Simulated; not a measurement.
## C (Fd-3m, 2 atoms in the cell): energy less the reference against volume, fitted and tested on a withheld row

System: C (Fd-3m, 2 atoms in the cell), 2 C in the cell. From the study “Phonons of C (Fd-3m, 2 atoms in the cell) against volume”.

Method: DFT PBE, scalar-relativistic, plane waves, PAW; PAW set soft_1. Settings shared by all rows: cutoff 420 eV, 12×12×12 k-mesh. Only the zone centre was solved, so an instability at another wavevector cannot show here.

Each row is one cell with its response, relaxed at fixed volume as far as symmetry leaves anything free; energies are extrapolated to zero smearing, and E0 is that at rest; shape and atoms are relaxed in each cell where symmetry leaves them free.

Results; the value marked ? is withheld:

```
volume (Å³/atom)  energy less the reference (meV/atom)
          5.1257                                 90.55
          5.2396                                     ?
          5.3535                                 30.48
          5.4674                                 13.13
          5.5813                                  3.16
          5.6382                                  0.78
          5.6952                                  0.00
          5.8091                                  2.98
           5.923                                 11.55
          6.0369                                 25.22
```

Fit the rows given and predict the energy less the reference at volume = 5.2396 Å³/atom.

**Law.** Energy against volume follows the Birch–Murnaghan form, which is a polynomial in the Eulerian strain: third order, a cubic in t = (V/5.6382)^(−2/3) − 1. In symbols, E = c0 + c1 t + c2 t² + c3 t³, with energy less the reference in meV/atom.

**Fit.** Least squares on 9 rows gives c0 = 0.78413, c1 = 234.343, c2 = 17468.3 and c3 = -2699.26.

```
volume (Å³/atom)           t  computed     fit  computed − fit
          5.1257    0.065593     90.55  90.551          -0.001
          5.3535    0.035146     30.48  30.481          -0.001
          5.4674     0.02072     13.13  13.115           0.015
          5.5813    0.006785      3.16   3.177          -0.017
          5.6382           0      0.78   0.784          -0.004
          5.6952  -0.0066835      0.00  -0.001           0.001
          5.8091    -0.01971      2.98   2.972           0.008
           5.923   -0.032318     11.55  11.547           0.003
          6.0369   -0.044529     25.22  25.224          -0.004
```

The slope vanishes at t = -0.006697, so the minimum lies at V = 5.6382 × (1 + t)^(−3/2) = 5.695 Å³/atom. There B = V d²E/dV² = (4/9)(1 + t)² (d²E/dt²) / V = 432 GPa.

**Prediction.** At volume = 5.2396 Å³/atom, t = 0.050094, so the law predicts 56.019 meV/atom. The computed value is 56.02 meV/atom, within one unit of its last digit of the prediction. The row lies between fitted rows, so this is an interpolation. The miss is of the size of the rounding of the printed values.

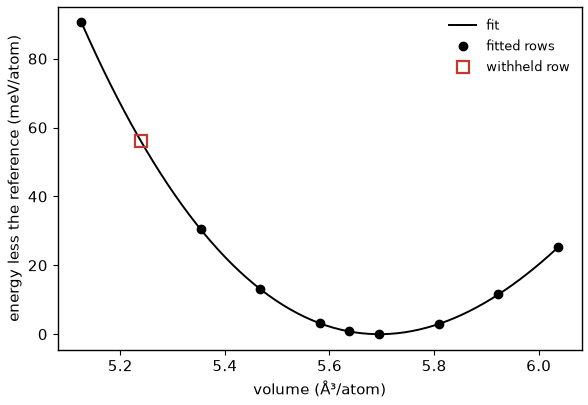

The rows, the fitted law and the withheld row.

Wall times in the study that this comes from, which may hold more runs than are used here (PBE, C, 2 atoms, k-mesh 12×12×12, cutoff 420 eV), all on 4 threads of AMD EPYC 7B13 (Zen 3), shared host:

| run | runs | wall time |
| --- | --- | --- |
| cell relaxation | 2 | 0.73 to 0.88 s each |
| DFPT phonons and Raman tensors | 1 | 17 s |
| SCF | 9 | 0.24 to 0.28 s each |
| DFPT phonons | 9 | 5 to 5.5 s each |

[Logs are printed without paths, hosts, clocks, repeated set-up lines and the standing remarks that a program may print on its own settings, such as how far it seeks lower states.]

[Hosts, paths, dates, database ids (printed as entryN), source tags and the programs' standing remarks are cut or masked in the printed files.]
